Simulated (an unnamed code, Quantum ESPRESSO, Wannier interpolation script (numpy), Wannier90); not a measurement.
# HgSe: intrinsic spin Hall effect, part 2 of 2

Wanted: a Wannier model of HgSe with spin–orbit coupling and its spin Hall conductivity.

Quantum ESPRESSO and Wannier90; PBE, plane waves, spinors with spin–orbit coupling; Wannier interpolation.

So far. Step 2 (The state with spin–orbit coupling): The run, held to time reversal, converged; its Fermi energy lies at 9.24 eV on this program's zero.

**7. Check of the interpolation**

Level of this step: PBE plane-wave DFT on spinors with spin-orbit coupling, PseudoDojo norm-conserving fully relativistic potentials; Wannier interpolation (Wannier90).

Before any sum the model is held against the path.

Contents of w.win:

```
(the same file with)
geninterp = true
```

Run with:

```
> OMP_NUM_THREADS=1 postw90.x w > geninterp.out
```

What it wrote:

```text
[excerpt: banners, tables of k-points and intermediate centres left out]
                                    SYSTEM
                                    ------
                              Lattice Vectors (Ang)
                    a_1     0.000000   3.039000   3.039000
                    a_2     3.039000   0.000000   3.039000
                    a_3     3.039000   3.039000   0.000000
                   Unit Cell Volume:      56.13350  (Ang^3)
                        Reciprocal-Space Vectors (Ang^-1)
                    b_1    -1.033759   1.033759   1.033759
                    b_2     1.033759  -1.033759   1.033759
                    b_3     1.033759   1.033759  -1.033759
 *----------------------------------------------------------------------------*
 |   Site       Fractional Coordinate          Cartesian Coordinate (Ang)     |
 +----------------------------------------------------------------------------+
 | hg   1   0.00000   0.00000   0.00000   |    0.00000   0.00000   0.00000    |
 | se   1   0.25000   0.25000   0.25000   |    1.51950   1.51950   1.51950    |
 *----------------------------------------------------------------------------*
 *-------------------------------- POSTW90 -----------------------------------*
 |  Number of Wannier Functions               :                20             |
 |  Number of electrons per state             :                 1             |
 |  Scissor shift applied to conduction bands :             0.000             |
 |  Number of valence bands                   :       not defined             |
 |  Fermi energy (eV)                         :             0.000             |
 |  Output verbosity (1=low, 5=high)          :                 1             |
 |  Timing Level (1=low, 5=high)              :                 1             |
[... cut ...]
 |  Global interpolation k-points defined     :                 F             |
 *----------------------------------------------------------------------------*
 *----------------------------------------------------------------------------*
 *------------------------Generic Band Interpolation--------------------------*
 |  Compute Properties at given k-points      :                 T             |
 |  Calculate band gradients                  :                 F             |
 |  Write data into a single file             :                 T             |
 *----------------------------------------------------------------------------*
 *---------------------------------- K-MESH ----------------------------------*
 +----------------------------------------------------------------------------+
 |                    Distance to Nearest-Neighbour Shells                    |
 |                    ------------------------------------                    |
 |          Shell             Distance (Ang^-1)          Multiplicity         |
 |          -----             -----------------          ------------         |
 +----------------------------------------------------------------------------+
 | The b-vectors are chosen automatically                                     |
 | The following shells are used:                       1                     |
 +----------------------------------------------------------------------------+
 |                        Shell   # Nearest-Neighbours                        |
 |                        -----   --------------------                        |
 |                          1               8                                 |
 +----------------------------------------------------------------------------+
 | Completeness relation is fully satisfied [Eq. (B1), PRB 56, 12847 (1997)]  |
 +----------------------------------------------------------------------------+
 |                  b_k Vectors (Ang^-1) and Weights (Ang^2)                  |
 |                  ----------------------------------------                  |
 |            No.         b_k(x)      b_k(y)      b_k(z)        w_b           |
 |            ---        --------------------------------     --------        |
 +----------------------------------------------------------------------------+
 |                           b_k Directions (Ang^-1)                          |
 |                           -----------------------                          |
 |            No.           x           y           z                         |
 |            ---        --------------------------------                     |
 +----------------------------------------------------------------------------+
 Reading restart information from file w.chk :
 written on   at 20:24:33 ... done
 *---------------------------------------------------------------------------*
 |                      Generic Band Interpolation routines                  |
 *---------------------------------------------------------------------------*
 |                                All done.                                  |
 *---------------------------------------------------------------------------*
 *===========================================================================*
 *===========================================================================*
 All done: postw90 exiting
```

Wannier model against the run's bands. The electronic bands at the labelled points (eV, zero at the Fermi level; # counts the bands kept):

| point | #7 | #8 | #9 | #10 | #11 | #12 |
| --- | --- | --- | --- | --- | --- | --- |
| Γ | -0.24 | -0.24 | -0.01 | -0.01 | -0.01 | -0.01 |
| X | -2.44 | -2.44 | -2.42 | -2.42 | 3.47 | 3.47 |
| U | -3.14 | -2.94 | -2.04 | -1.95 | 3.31 | 3.48 |
| K | -3.14 | -2.94 | -2.04 | -1.95 | 3.31 | 3.48 |
| Γ | -0.24 | -0.24 | -0.01 | -0.01 | -0.01 | -0.01 |
| L | -1.18 | -1.18 | -0.98 | -0.98 | 1.96 | 1.96 |

The same for DFT:

| point | #7 | #8 | #9 | #10 | #11 | #12 |
| --- | --- | --- | --- | --- | --- | --- |
| Γ | -0.24 | -0.24 | -0.01 | -0.01 | -0.01 | -0.01 |
| X | -2.44 | -2.44 | -2.42 | -2.42 | 2.71 | 2.71 |
| U | -3.10 | -2.90 | -2.04 | -1.96 | 2.80 | 2.87 |
| K | -3.10 | -2.90 | -2.04 | -1.96 | 2.80 | 2.87 |
| Γ | -0.24 | -0.24 | -0.01 | -0.01 | -0.01 | -0.01 |
| L | -1.18 | -1.18 | -0.98 | -0.98 | 1.01 | 1.01 |

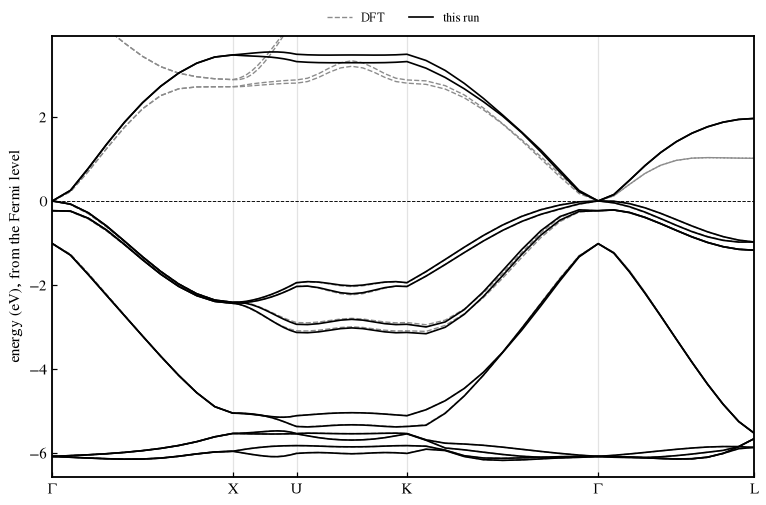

Electronic bands along the path; dashed: DFT.

Numbers from this step:

```yaml
miss_along_the_path_near_the_fermi_energy_r_m_s: 0.0127 eV
miss_along_the_path_near_the_fermi_energy_largest: 0.0432 eV
```

**8. Interpolation on dense meshes**

Now the model is summed over the zone. Several meshes show the convergence; the finer ones use the symmetry of the state to skip equivalent points.

A script takes Wannier90's subspace and gauge as they are, with no iterations of its own, and reads the exact spin matrices. Pairs of states closer than 0.02 eV are damped in the spin and orbital sums (the key broadening serves the optics alone). Meshes are rounded to multiples of the Wannier mesh, and the results are averaged over the point group, which imposes its zeros and equalities. 

Contents of berry.in:

```
seed = w
model = wannier90
reduce_mesh = true
fermi_energy = 9.24166
temperature = 100
threads = 2
electrons = 18
meshes = 28 28 28  60 60 60  88 88 88
outer_window = -4.54 19.38
frozen_window = -4.54 9.13
broadening = 0.05
plane = -0.5 -0.5 -0.0  1 0 0  0 1 0
plane_points = 61
node_window = 0.2
node_mesh = 14
```

Run with:

```
> python berry.py berry.in
```

What it wrote:

```text
Wannier interpolation of Berry-phase quantities

 bands 32, functions 20, k-points 64 (4 4 4), neighbours 8
 states in the outer window: 28 to 31; frozen: 16 to 18
 subspace: Omega_I = 21.0116 A^2 [...]; least singular value of the projections 4.55e-01; [...]; share on the trial orbitals 0.9782
 total spread 27.1793 A^2
   n      centre (A)                     spread (A^2)
   1    0.0000    0.0000    0.0000     2.0314
   2    0.0000    0.0000    0.0000     2.0314
   3    0.0000    0.0000    0.0000     0.7566
   4    0.0000    0.0000    0.0000     0.7566
   5    0.0000    0.0000    0.0000     0.7660
   6    0.0000    0.0000    0.0000     0.7660
[...]
sums are averaged over 48 operations of the point group (24 with time reversal)
 Fermi level of the model for 18 electrons at 100 K: 9.2503 eV (+9 meV from the typed one)
 model ready after 2 s

 anomalous Hall conductivity at the Fermi level (S/cm)
   mesh            T = 0: yz          zx          xy    |  T: yz          zx          xy       seconds   points summed
   28   28   28          0.0         0.0         0.0  |         0.0         0.0         0.0       8.9     21952
   60   60   60          0.0         0.0         0.0  |         0.0         0.0         0.0       3.3      7680
   88   88   88          0.0         0.0         0.0  |         0.0         0.0         0.0       8.6     20992
 mesh 28 28 28: spin Hall z:xy x:yz y:zx     -31.1     -31.1     -31.1; orbital    -226.2    -226.2    -226.2; Nernst   0.000   0.000   0.000
 mesh 60 60 60: spin Hall z:xy x:yz y:zx     -31.3     -31.3     -31.3; orbital    -226.2    -226.2    -226.2; Nernst   0.000   0.000   0.000
 mesh 88 88 88: spin Hall z:xy x:yz y:zx     -30.7     -30.7     -30.7; orbital    -225.9    -225.9    -225.9; Nernst   0.000   0.000   0.000
 largest part removed by the averaging on the shifted mesh 28 28 28 (noise of model and mesh): ahc 4, shc 7, ohc 5

 at the Fermi level, T = 100 K: states below 18.000, density of states 0.011 /eV a cell
[...]
plasma energies xx yy zz (eV):    0.097    0.097    0.097
[...]
spin Hall conductivity ((hbar/e) S/cm); rows current, columns field
   x         0.0        0.0        0.0
             0.0        0.0      -30.7
             0.0       30.7        0.0
   y         0.0        0.0       30.7
             0.0        0.0        0.0
           -30.7        0.0        0.0
   z         0.0      -30.7        0.0
            30.7        0.0        0.0
             0.0        0.0        0.0
 orbital (atom-centred) Hall conductivity ((hbar/e) S/cm); rows current, columns field
   x         0.0        0.0        0.0
             0.0        0.0     -225.9
             0.0      225.9        0.0
   y         0.0        0.0      225.9
             0.0        0.0        0.0
          -225.9        0.0        0.0
   z         0.0     -225.9        0.0
           225.9        0.0        0.0
             0.0        0.0        0.0
[...]
curvature map on 61 x 61 points: largest |Omega| x y z (A^2)       43.0       43.0        0.0

 touching points of neighbouring bands within 0.2 eV: 5 found (0 s; the search isn't exhaustive)
    k (fractional)              lower band  E-EF (eV)  Chern number
   0.0003   0.0000   0.0000       18      -0.015 line or unresolved
   0.0215   0.0215   0.0000       17      -0.030 line or unresolved
   0.0000  -0.0510  -0.0510       17      -0.093 line or unresolved
  -0.0510  -0.0510   0.0000       17      -0.093 line or unresolved
  -0.0510   0.0000  -0.0510       17      -0.093 line or unresolved

 done after 25 s
```

Run time: 25 s. Hardware: 2 threads; peak memory 0.14 GiB.

The frozen window ends too close to the Fermi energy, so its sums are not taken as properties.

Read from the output:

| Property | Result |
| --- | --- |
| least singular value of the projections | 0.4551 |
| miss along the path near the Fermi energy, r.m.s. | 0.0127 eV |
| miss along the path near the Fermi energy, largest | 0.0432 eV |

**9. Spin Hall conductivity by postw90**

postw90 gives one component by its own formula, as a check of size and sign.

Contents of w.win:

```
(the same file with)
berry = true
berry_task = shc
shc_method = qiao
berry_kmesh = 24 24 24
shc_alpha = 1
shc_beta = 2
shc_gamma = 3
kubo_adpt_smr = false
kubo_smr_fixed_en_width = 0.02
fermi_energy_min = 8.2417
fermi_energy_max = 10.2417
fermi_energy_step = 0.1
```

Run with:

```
> OMP_NUM_THREADS=1 mpirun -n 2 postw90.x w > shc.out
```

What it wrote:

```text
[excerpt: banners, tables of k-points and intermediate centres left out]
                                    SYSTEM
                                    ------
                              Lattice Vectors (Ang)
                    a_1     0.000000   3.039000   3.039000
                    a_2     3.039000   0.000000   3.039000
                    a_3     3.039000   3.039000   0.000000
                   Unit Cell Volume:      56.13350  (Ang^3)
                        Reciprocal-Space Vectors (Ang^-1)
                    b_1    -1.033759   1.033759   1.033759
                    b_2     1.033759  -1.033759   1.033759
                    b_3     1.033759   1.033759  -1.033759
 *----------------------------------------------------------------------------*
 |   Site       Fractional Coordinate          Cartesian Coordinate (Ang)     |
 +----------------------------------------------------------------------------+
 | hg   1   0.00000   0.00000   0.00000   |    0.00000   0.00000   0.00000    |
 | se   1   0.25000   0.25000   0.25000   |    1.51950   1.51950   1.51950    |
 *----------------------------------------------------------------------------*
 *-------------------------------- POSTW90 -----------------------------------*
 |  Number of Wannier Functions               :                20             |
 |  Number of electrons per state             :                 1             |
 |  Scissor shift applied to conduction bands :             0.000             |
 |  Number of valence bands                   :       not defined             |
 |  Fermi energy     :      21 steps from    8.242 to   10.242 eV             |
 |  Output verbosity (1=low, 5=high)          :                 1             |
 |  Timing Level (1=low, 5=high)              :                 1             |
[... cut ...]
 +----------------------------------------------------------------------------+
 | Completeness relation is fully satisfied [Eq. (B1), PRB 56, 12847 (1997)]  |
 +----------------------------------------------------------------------------+
 |                  b_k Vectors (Ang^-1) and Weights (Ang^2)                  |
 |                  ----------------------------------------                  |
 |            No.         b_k(x)      b_k(y)      b_k(z)        w_b           |
 |            ---        --------------------------------     --------        |
 +----------------------------------------------------------------------------+
 |                           b_k Directions (Ang^-1)                          |
 |                           -----------------------                          |
 |            No.           x           y           z                         |
 |            ---        --------------------------------                     |
 +----------------------------------------------------------------------------+
 Reading restart information from file w.chk :
 written on   at 20:24:33 ... done
 Reading overlaps from w.mmn in get_AA_R
 Reading spin matrices from w.spn in get_SS_R : Created
 Reading spin matrices from w.spn in get_SHC_R : Created
 Reading overlaps from w.mmn in get_SHC_R
 Properties calculated in module  b e r r y
   * Spin Hall Conductivity
     Qiao's SHC (Phys.Rev.B 98.214402)
     Fermi energy scan
 Calculation started
   k-points       wall      diff
 Interpolation grid: 24 24 24
 Using fixed smearing
       fixed smearing width    0.020 eV
 Output data files related to Spin Hall conductivity:
   * w-shc-fermiscan.dat
 All done: postw90 exiting
```

T = 0 K, mesh [24, 24, 24]; the frozen window ends at -0.1 eV, and values beyond are untested. The spin Hall conductivity, z:xy by shift of the Fermi energy, zero at the Fermi energy typed for the model:

| shift of the Fermi energy (eV) | spin Hall conductivity, z:xy ((hbar/e) S/cm) |
| --- | --- |
| -1.000 | -136 |
| -0.900 | -53.8 |
| -0.800 | -97.1 |
| -0.700 | -99.1 |
| -0.600 | -32 |
| -0.500 | 44.4 |
| -0.400 | 48.6 |
| -0.300 | 50.6 |
| -0.200 | 103 |
| -0.100 | 52.5 |
| 0.000 | -15.4 |
| 0.100 | 0.4 |
| 0.200 | -0.8 |
| 0.300 | -0.2 |
| 0.400 | -102 |
| 0.500 | -0.6 |
| 0.600 | 0 |
| 0.700 | 0 |
| 0.800 | 0 |
| 0.900 | 0 |
| 1.000 | 0 |

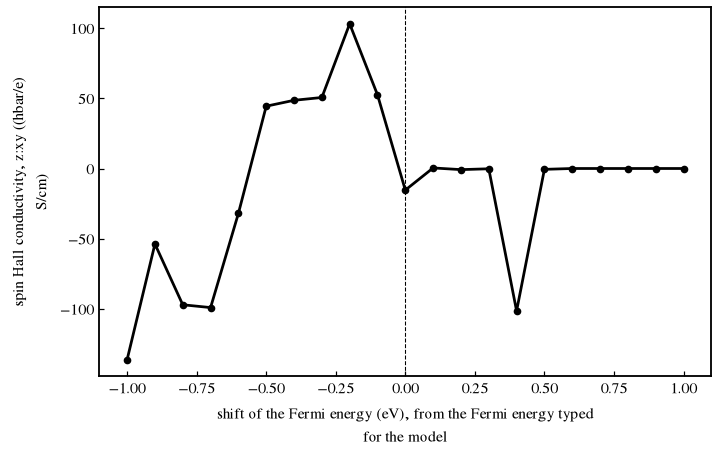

Spin Hall conductivity, z:xy against shift of the Fermi energy.

The scan is centred on the Fermi energy typed for the model. At zero temperature and on this coarse mesh it is a rough check.

**10. Outcome**

- Hall conductivities: none obtained

What this shows: No Hall value is taken from this chain: the model missed its limits, as told above.

[Logs and program files are shortened in this print: banners, set-up blocks, solver, clock and traceback lines can be left out without a mark of their own.]

[Logs are printed without paths, hosts, clocks, repeated set-up lines and the standing remarks that a program may print on its own settings, such as how far it seeks lower states.]

[Hosts, paths, dates, database ids (printed as entryN), source tags and the programs' standing remarks are cut or masked in the printed files.]

[Where a cell is said to come from a database of computed structures, the database is the Materials Project.]

[Lattice constants of own cells that a recipe calls measured were typed without a cited source.]

[This study's Quantum ESPRESSO runs used version 7.5.]
